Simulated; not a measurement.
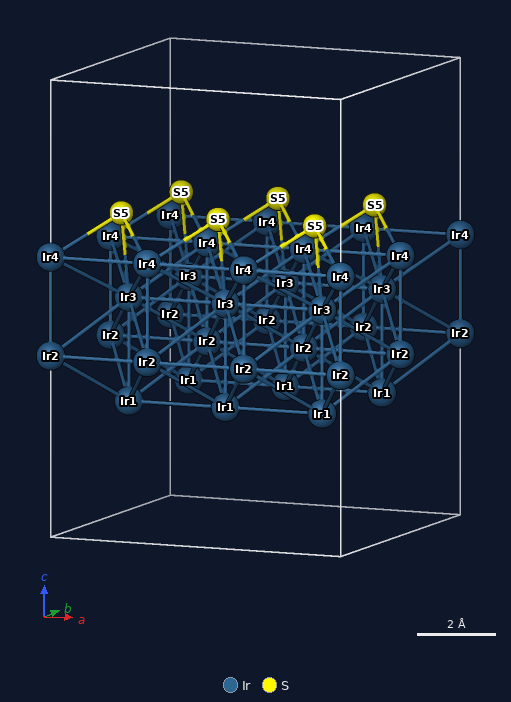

The input geometry (ball-and-stick view of the 3 × 2 repeat of the cell, with the vacuum cut short, seen slightly off an axis; atoms are numbered from 1 in the order of the input). An atom can appear more than once, as a periodic image.

## Ir4S: geometry relaxation (part 1 of 2)

The run: geometry relaxation of Ir4S (slab, 5 atoms in the cell). Method and program: DFT PBE, scalar-relativistic, plane waves, PAW, PAW set soft_1, no spin polarisation.

The structure derives from an entry of the Crystallography Open Database. The input holds or restrains some coordinates. Forces given for the steps count only the free coordinates. Figures and captions count atoms from 1; the log counts them from 0 in places.

**The input**
```yaml
crystal:
  lattice:
    - [2.7367600872, 0.0, 0.0]
    - [0.0, 3.8703632323, 0.0]
    - [0.0, 0.0, 19.459943373]
  atoms:
    - { symbol: Ir, position: [0.5, 0.5, 0.205550444] }
    - { symbol: Ir, position: [0.0, 0.0, 0.2758682254] }
    - { symbol: Ir, position: [0.5, 0.5, 0.3454282605] }
    - { symbol: Ir, position: [0.0, 0.0, 0.4090424736] }
    - { symbol: S, position: [0.5, 0.375, 0.4623917523] }
basis:
  ecutwfc: 420
kpoints:
  mp_grid: { grid: [10, 7, 1] }
hamiltonian:
  xc: pbe
  pseudopotentials: { kind: paw, paw: { folder: soft_1 } }
scf:
  occupations: { method: gaussian, width: 0.1 }
output:
  forces: true
  eigenvalues: true
relax:
  adjacent_minimum: "off"
  f_tol: 0.025
  max_steps: 16
  constraints: [{ sites: [0, 1, 2, 3] }, { sites: [4], fix: xy }]
efield:
  axis: 3
  dipole_correction: true
  ramp_width: 0.04
```

Machine: 2 threads of Arm Neoverse V2, 24 GiB of memory available, shared host.

Launched with:
```bash
dft run input.yaml --threads 2 --pin off --max-ram 6144MiB --backend cpu --events-out ev --progress --plain --runs-dir out
```

**The program's output**
```
Engine: dft, aarch64-unknown-linux-gnu
Pseudopotentials: kind: paw
Pseudopotential: Ir, paw, valence charge 17, recommended cutoff 420 eV (normal), [file]
Pseudopotential: S, paw, valence charge 6, recommended cutoff 420 eV (normal), [file]
Functional definition: PBE
  parameter kappa = 0.804
  parameter beta = 0.06672455060314922
  exchange = pbe_x(kappa = kappa, mu = beta*pi^2/3)
  correlation = pbe_c(beta = beta)
Crystal: 5 atoms, lattice volume = 206.125 Å³
Basis set: ecut = 420 eV, 4053 PW (Γ), exchange–correlation on 40×54×270 points (8 copies of the dense FFT grid, shifted against one another)
Bands: 45, of which v1, the nominal top of the filled ones, is band 37 counted from 1 (36 counted from 0)
Symmetry: 2 space group operations
Space group: Pm (ITA 6), of the structure as read, at distance tolerance 5.9e-5 Å
k-points: 24 of 70 (time reversal used)
Non-local potential: Ir, projectors of the file, l = 0: 3, l = 1: 2, l = 2: 2, l = 3: 1
Non-local potential: S, projectors of the file, l = 0: 2, l = 1: 2, l = 2: 1
PAW form: soft (Blöchl's): semilocal exchange-correlation on the pseudo side does not see the compensation charge
PAW one-centre angular grid: Ir, 590 points (default); XC on 64 Gauss nodes
PAW one-centre angular grid: S, 110 points (default); XC on 64 Gauss nodes
Initial density: superposition of atomic densities (neutral atoms: chi_scale 0, normalization atom)
Initial wavefunctions: pseudopotential atomic-orbital guess
Functional: x = pbe(κ = 0.804, μ = 0.2195149727645171), c = pbe(β = 0.06672455060314922)
SCF iter   1: F=—  HF=-48647.081876 eV  |F-HF|=—  |Δ(HF+E_count)|=         —  Δρ=2.99e-2  dr2=8.74e0  ethr=3.10e-3  p=-0.000 e·Å  D=-2.65e-7 V/Å  ΔV_dip=0.00 eV  dr2_dipole=2.24e0  V_vac-E_F(+/−)=6.44/6.44 eV  ⟨swp⟩=11.0  Hψ=5805  notcnv=0
efield: sawtooth ramp at fractional position 0.8140 (placed from the atoms, in the widest stretch of the axis that holds none; the zero of the levels goes with the place), width 0.0400; the density the first Hamiltonian is built on has a dipole p = -0.000 e·Å; the dipole correction subtracts the counter field D = -2.65e-7 V/Å, which shifts the + side's vacuum level by +0.00 eV against the − side's; the planar-averaged density in the ramp window peaks in size at 2.0e-7 e/Å³
preconditioner: auto → LDOS  [metal: Δε(μ)=0.040 eV  Ē_g=7.116 eV  σ=0.100 eV  W_gap=0.22  n_scr=38 (ndim 8)  ℏωp=16.8 eV  f_vac=0.580  D(μ)=4.68/eV (n_scr^D=26)  β→1.0]
SCF iter   2: F=—  HF=-48646.888483 eV  |F-HF|=—  |Δ(HF+E_count)|=   1.93e-1  Δρ=2.38e-2  dr2=3.32e0  ethr=3.10e-3  p=0.047 e·Å  D=4.10e-2 V/Å  ΔV_dip=-0.80 eV  dr2_dipole=1.03e-1  V_vac-E_F(+/−)=3.78/4.58 eV  ⟨swp⟩=4.6  Hψ=3070  notcnv=0  defer=52
SCF iter   3: F=—  HF=-48646.273456 eV  |F-HF|=—  |Δ(HF+E_count)|=   6.15e-1  Δρ=5.01e-3  dr2=1.16e-1  ethr=3.10e-3  p=0.054 e·Å  D=4.73e-2 V/Å  ΔV_dip=-0.92 eV  dr2_dipole=1.18e-4  V_vac-E_F(+/−)=4.60/5.52 eV  ⟨swp⟩=3.3  Hψ=2023  notcnv=0  defer=52
SCF iter   4: F=—  HF=-48646.244065 eV  |F-HF|=—  |Δ(HF+E_count)|=   2.94e-2  Δρ=1.43e-3  dr2=8.72e-3  ethr=1.56e-4  p=0.048 e·Å  D=4.18e-2 V/Å  ΔV_dip=-0.81 eV  dr2_dipole=1.54e-3  V_vac-E_F(+/−)=4.50/5.31 eV  ⟨swp⟩=2.8  Hψ=2047  notcnv=0  defer=47
SCF iter   5: F=—  HF=-48646.244472 eV  |F-HF|=—  |Δ(HF+E_count)|=   4.07e-4  Δρ=5.06e-4  dr2=7.36e-4  ethr=1.18e-5  p=0.049 e·Å  D=4.29e-2 V/Å  ΔV_dip=-0.84 eV  dr2_dipole=9.35e-6  V_vac-E_F(+/−)=4.41/5.25 eV  ⟨swp⟩=2.5  Hψ=1887  notcnv=0  defer=47
SCF iter   6: F=—  HF=-48646.244621 eV  |F-HF|=—  |Δ(HF+E_count)|=   1.49e-4  Δρ=1.82e-4  dr2=9.12e-5  ethr=9.94e-7  p=0.048 e·Å  D=4.19e-2 V/Å  ΔV_dip=-0.82 eV  dr2_dipole=1.12e-6  V_vac-E_F(+/−)=4.42/5.23 eV  ⟨swp⟩=2.7  Hψ=1854  notcnv=0  defer=47
SCF iter   7: F=-48646.244657 eV  HF=-48646.244658 eV  |F-HF|=8.21e-7  |Δ(HF+E_count)|=   3.72e-5  Δρ=6.44e-5  dr2=1.24e-5  ethr=2.11e-8  p=0.048 e·Å  D=4.19e-2 V/Å  ΔV_dip=-0.82 eV  dr2_dipole=3.32e-8  V_vac-E_F(+/−)=4.42/5.23 eV  ⟨swp⟩=17.8  Hψ=6220  notcnv=0
SCF 1 converged in 7 iterations: F = -48646.244657 eV  dr2 = 1.24e-5
  greatest PAW one-centre occupation: 1.000 electrons in one spin orbital (limit 2), on the Ir atom at site 1 (counted from 0), in its partial waves of l = 0
relax step   1: F+E_penalty+E_count = -48646.24465734 eV  Δ(F+E_penalty+E_count) = +0.000e0 eV  max|allowed force component| = 1.066e0 eV/Å  Δτ_max = 0.0000 Å  (7 SCF iters, dr2 threshold 1.56e-5 eV, accepted)
Initial density: handed on by an earlier stage of this run
Initial wavefunctions: those handed on with the density
iter 1 solved again at ethr=6.82e-6 eV; its pass at ethr=3.10e-3 eV (dr2=5.05e-3 eV) is discarded
SCF iter   1: F=—  HF=-48646.283715 eV  |F-HF|=—  |Δ(HF+E_count)|=         —  Δρ=1.77e-3  dr2=4.83e-3  ethr=6.82e-6  p=0.048 e·Å  D=4.19e-2 V/Å  ΔV_dip=-0.82 eV  dr2_dipole=1.62e-5  V_vac-E_F(+/−)=4.41/5.22 eV  ⟨swp⟩=3.0  Hψ=3950  notcnv=0  defer=45
efield: sawtooth ramp at fractional position 0.8140 (handed on by an earlier solve), width 0.0400; the density the first Hamiltonian is built on has a dipole p = 0.048 e·Å; the dipole correction subtracts the counter field D = 4.19e-2 V/Å, which shifts the + side's vacuum level by -0.82 eV against the − side's; the planar-averaged density in the ramp window peaks in size at 5.5e-7 e/Å³
preconditioner: auto → LDOS  [metal: Δε(μ)=0.042 eV  Ē_g=6.787 eV  σ=0.100 eV  W_gap=0.23  n_scr=38 (ndim 8)  ℏωp=16.8 eV  f_vac=0.583  D(μ)=4.69/eV (n_scr^D=26)  β→1.0]
SCF iter   2: F=—  HF=-48646.283348 eV  |F-HF|=—  |Δ(HF+E_count)|=   3.67e-4  Δρ=8.04e-4  dr2=2.21e-3  ethr=6.52e-6  p=0.045 e·Å  D=3.95e-2 V/Å  ΔV_dip=-0.77 eV  dr2_dipole=1.17e-6  V_vac-E_F(+/−)=4.43/5.20 eV  ⟨swp⟩=2.6  Hψ=2087  notcnv=0  defer=45
SCF iter   3: F=—  HF=-48646.282864 eV  |F-HF|=—  |Δ(HF+E_count)|=   4.84e-4  Δρ=2.77e-4  dr2=3.73e-4  ethr=2.98e-6  p=0.047 e·Å  D=4.12e-2 V/Å  ΔV_dip=-0.80 eV  dr2_dipole=3.44e-7  V_vac-E_F(+/−)=4.41/5.21 eV  ⟨swp⟩=3.0  Hψ=2158  notcnv=0  defer=45
SCF iter   4: F=-48646.282759 eV  HF=-48646.282781 eV  |F-HF|=2.13e-5  |Δ(HF+E_count)|=   8.35e-5  Δρ=8.02e-5  dr2=2.44e-5  ethr=9.59e-8  p=0.047 e·Å  D=4.09e-2 V/Å  ΔV_dip=-0.80 eV  dr2_dipole=2.01e-6  V_vac-E_F(+/−)=4.41/5.21 eV  ⟨swp⟩=13.7  Hψ=6313  notcnv=0
SCF 2 converged in 4 iterations: F = -48646.282759 eV  dr2 = 2.44e-5
relax step   2: F+E_penalty+E_count = -48646.28275932 eV  Δ(F+E_penalty+E_count) = -3.810e-2 eV  max|allowed force component| = 4.284e-1 eV/Å  Δτ_max = 0.0518 Å  (4 SCF iters, dr2 threshold 7.10e-5 eV, accepted)
SCF iter   1: F=—  HF=-48646.292044 eV  |F-HF|=—  |Δ(HF+E_count)|=         —  Δρ=1.43e-3  dr2=3.14e-3  ethr=4.10e-5  p=0.047 e·Å  D=4.09e-2 V/Å  ΔV_dip=-0.80 eV  dr2_dipole=9.17e-6  V_vac-E_F(+/−)=4.40/5.20 eV  ⟨swp⟩=3.2  Hψ=2739  notcnv=0  defer=45
efield: sawtooth ramp at fractional position 0.8140 (handed on by an earlier solve), width 0.0400; the density the first Hamiltonian is built on has a dipole p = 0.047 e·Å; the dipole correction subtracts the counter field D = 4.09e-2 V/Å, which shifts the + side's vacuum level by -0.80 eV against the − side's; the planar-averaged density in the ramp window peaks in size at 3.8e-7 e/Å³
preconditioner: auto → LDOS  [metal: Δε(μ)=0.033 eV  Ē_g=6.724 eV  σ=0.100 eV  W_gap=0.18  n_scr=38 (ndim 8)  ℏωp=16.8 eV  f_vac=0.582  D(μ)=4.77/eV (n_scr^D=26)  β→1.0]
SCF iter   2: F=—  HF=-48646.291701 eV  |F-HF|=—  |Δ(HF+E_count)|=   3.43e-4  Δρ=6.91e-4  dr2=1.49e-3  ethr=4.25e-6  p=0.044 e·Å  D=3.86e-2 V/Å  ΔV_dip=-0.75 eV  dr2_dipole=2.53e-6  V_vac-E_F(+/−)=4.43/5.18 eV  ⟨swp⟩=2.0  Hψ=2033  notcnv=0  defer=45
SCF iter   3: F=—  HF=-48646.291365 eV  |F-HF|=—  |Δ(HF+E_count)|=   3.36e-4  Δρ=2.22e-4  dr2=2.18e-4  ethr=2.01e-6  p=0.046 e·Å  D=4.00e-2 V/Å  ΔV_dip=-0.78 eV  dr2_dipole=5.49e-9  V_vac-E_F(+/−)=4.41/5.19 eV  ⟨swp⟩=3.8  Hψ=2345  notcnv=0  defer=45
SCF iter   4: F=—  HF=-48646.291316 eV  |F-HF|=—  |Δ(HF+E_count)|=   4.87e-5  Δρ=6.68e-5  dr2=1.48e-5  ethr=2.95e-7  p=0.045 e·Å  D=3.97e-2 V/Å  ΔV_dip=-0.77 eV  dr2_dipole=1.08e-6  V_vac-E_F(+/−)=4.41/5.19 eV  ⟨swp⟩=2.1  Hψ=1557  notcnv=0  defer=45
SCF iter   5: F=-48646.291314 eV  HF=-48646.291314 eV  |F-HF|=1.25e-7  |Δ(HF+E_count)|=   1.39e-6  Δρ=1.64e-5  dr2=9.01e-7  ethr=1.55e-8  p=0.045 e·Å  D=3.97e-2 V/Å  ΔV_dip=-0.77 eV  dr2_dipole=6.96e-8  V_vac-E_F(+/−)=4.41/5.19 eV  ⟨swp⟩=14.5  Hψ=5321  notcnv=0
SCF 3 converged in 5 iterations: F = -48646.291314 eV  dr2 = 9.01e-7
relax step   3: F+E_penalty+E_count = -48646.29131425 eV  Δ(F+E_penalty+E_count) = -8.555e-3 eV  max|allowed force component| = 7.249e-4 eV/Å  Δτ_max = 0.0411 Å  (5 SCF iters, dr2 threshold 1.15e-5 eV, accepted)
iter 1 solved again at ethr=1.24e-9 eV; its pass at ethr=3.10e-3 eV (dr2=9.16e-7 eV) is discarded
SCF iter   1: F=—  HF=-48646.291269 eV  |F-HF|=—  |Δ(HF+E_count)|=         —  Δρ=1.64e-5  dr2=9.12e-7  ethr=1.24e-9  p=0.045 e·Å  D=3.97e-2 V/Å  ΔV_dip=-0.77 eV  dr2_dipole=7.60e-8  V_vac-E_F(+/−)=4.41/5.19 eV  ⟨swp⟩=1.0  Hψ=2736  notcnv=0
efield: sawtooth ramp at fractional position 0.8140 (handed on by an earlier solve), width 0.0400; the density the first Hamiltonian is built on has a dipole p = 0.045 e·Å; the dipole correction subtracts the counter field D = 3.97e-2 V/Å, which shifts the + side's vacuum level by -0.77 eV against the − side's; the planar-averaged density in the ramp window peaks in size at 3.4e-7 e/Å³
preconditioner: auto → LDOS  [metal: Δε(μ)=0.028 eV  Ē_g=6.724 eV  σ=0.100 eV  W_gap=0.15  n_scr=38 (ndim 8)  ℏωp=16.8 eV  f_vac=0.582  D(μ)=4.78/eV (n_scr^D=26)  β→1.0]
SCF iter   2: F=—  HF=-48646.291315 eV  |F-HF|=—  |Δ(HF+E_count)|=   4.61e-5  Δρ=1.11e-5  dr2=5.69e-7  ethr=1.23e-9  p=0.045 e·Å  D=3.97e-2 V/Å  ΔV_dip=-0.77 eV  dr2_dipole=6.99e-10  V_vac-E_F(+/−)=4.41/5.19 eV  ⟨swp⟩=2.2  Hψ=1855  notcnv=0
SCF iter   3: F=-48646.291315 eV  HF=-48646.291315 eV  |F-HF|=7.48e-9  |Δ(HF+E_count)|=   1.25e-7  Δρ=3.72e-6  dr2=5.92e-8  ethr=1.35e-10  p=0.045 e·Å  D=3.97e-2 V/Å  ΔV_dip=-0.77 eV  dr2_dipole=5.44e-11  V_vac-E_F(+/−)=4.41/5.19 eV  ⟨swp⟩=6.5  Hψ=5652  notcnv=0
SCF 4 converged in 3 iterations: F = -48646.291315 eV  dr2 = 5.92e-8
relax step   4: F+E_penalty+E_count = -48646.29131492 eV  Δ(F+E_penalty+E_count) = -6.633e-7 eV  max|allowed force component| = 5.232e-4 eV/Å  Δτ_max = 0.0000 Å  (3 SCF iters, accepted)
```

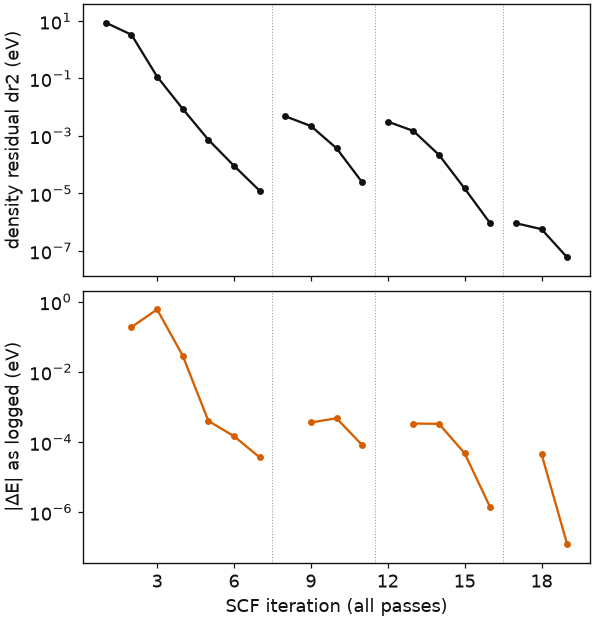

Convergence of the self-consistent field: density residual dr2 and size of the energy change against the SCF iteration. The dotted lines part the SCF passes of the relaxation: geometry steps, rejected trials and re-solves on a re-selected basis. The passes take 7, 4, 5 and 3 iterations.

Timing: the PBE relaxation behind this (5 atoms in its input) took 34 s of wall time on 2 threads of Arm Neoverse V2. The machine was shared, and the program was a development build.
